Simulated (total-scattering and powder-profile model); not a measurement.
# ZnSO₄: the same powder, randomly packed and textured

ZnSO₄ (space group Pnma, No. 62), a = 8.604 Å, b = 6.746 Å and c = 4.774 Å. The lines were simulated for Mo Kα₁ and Kα₂ radiation, once for crystallites that point in all directions alike and once for a sample with a preferred orientation. Lines that stand closer than their width are drawn as one, and each pattern is scaled to its own strongest.

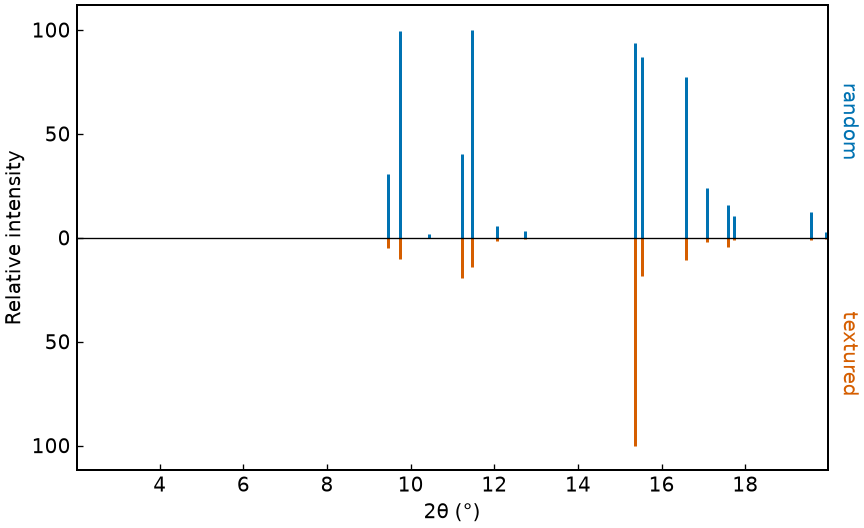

The clearest sign is the peak at 9.7°, (101): 100 % of the strongest in the random powder, 10 % in the textured one. The texture follows the March–Dollase function with parameter 0.5, under 1: crystallites lie mostly with (110) planes parallel to the sample's surface, as plates do, and reflections of planes near to them gain. Positions don't change, so such a pattern still fits the lattice but not the intensities that the structure alone would give.
